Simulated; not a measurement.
```
C
1.0
     2.52210    0.00000    0.00000
    -1.26105    2.18420    0.00000
     0.00000    0.00000    4.11860
C
4
Direct
  0.66667 0.33333 0.93750
  0.33333 0.66667 0.43750
  0.66667 0.33333 0.56250
  0.33333 0.66667 0.06250
```

Space group P6₃/mmc; computed pressure about −11 GPa in this cell.

Method: Kohn-Sham DFT of a periodic cell, LDA, SSSP efficiency PAW.

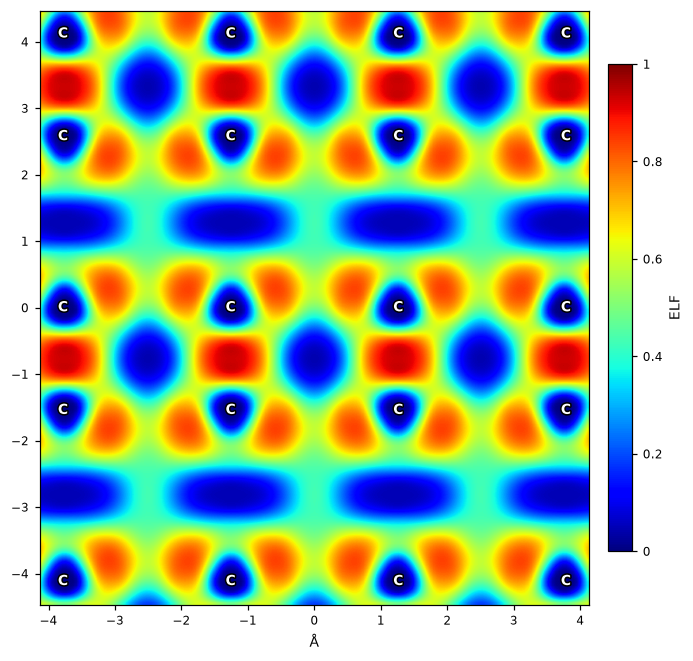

C. ELF on the (100) plane of the conventional cell.

Core electrons are frozen (PAW), and the valence fields are smoothed inside the atomic spheres.

Question: What do the fields say about this system?

Answer: The section cuts through C sites. Atoms just off the plane (C, 0.7 Å away) can leave unmarked features too. C–C (1.54 Å): the ELF peaks at about 0.95 between the atoms, as expected for a shared electron pair.

Question: Does the calculation make it a metal, or give it a gap?

Answer: It is gapped, with a Kohn–Sham gap of 3.2 eV on the k-point mesh (the band edges may lie off the mesh, which would make the gap smaller).

Run time: the LDA band structure behind this (4 atoms in its input) needed 2.2 s of wall time on 2 threads of Intel Xeon Platinum 8488C (Sapphire Rapids), with a peak memory of 0.4 GiB. The host was shared, and the program was a development build.
